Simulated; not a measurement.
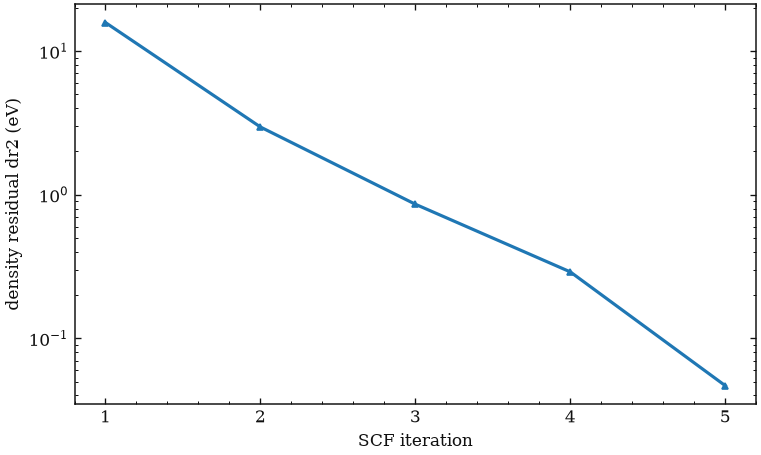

The plot shows the SCF iterations of a calculation: density residual dr2. dr2 is the charge part; the magnetisation has a residual of its own.

Sc$_{2}$Mo (6 atoms in the cell), run with an electronic-structure code.

```
crystal:
  lattice:
    - [6.9351549122, 0.0, 0.0]
    - [0.0, 6.9351549122, 0.0]
    - [0.0, 0.0, 3.0456000744]
  atoms:
    - { symbol: Sc, position: [0.7314110645, 0.7314110645, 0.0] }
    - { symbol: Sc, position: [0.7685889355, 0.2314110645, 0.5] }
    - { symbol: Sc, position: [0.2685889355, 0.2685889355, 0.0] }
    - { symbol: Sc, position: [0.2314110645, 0.7685889355, 0.5] }
    - { symbol: Mo, position: [0.5, 0.5, 0.5], spin: 0.39 }
    - { symbol: Mo, position: [0.0, 0.0, 0.0], spin: 0.39 }
  symmetry: { detect: false }
basis:
  ecutwfc: 420
kpoints:
  mp_grid: { grid: [6, 6, 12] }
hamiltonian:
  xc: pbe
scf:
  occupations: { method: fermi_dirac, width: 0.2 }
output:
  forces: true
  eigenvalues: true
  stress: true
magnetization:
  spin_polarized: true
```

Launched with:
```bash
dft run input.yaml --threads 1 --pin off --max-ram 2560MiB --backend cpu --events-out ev --progress --plain --runs-dir out
```

Did the calculation converge?

Answer. It did not finish: the time limit cut it off after 5 iterations. The residual is still falling at the last step (down to 0.05).

The run behind this (6 atoms in its input) was stopped at its time limit after 6.8 min of wall time on one thread of AMD EPYC (Zen 3), with a peak memory of 1.9 GiB. The host was shared with other jobs. The program was a development build.
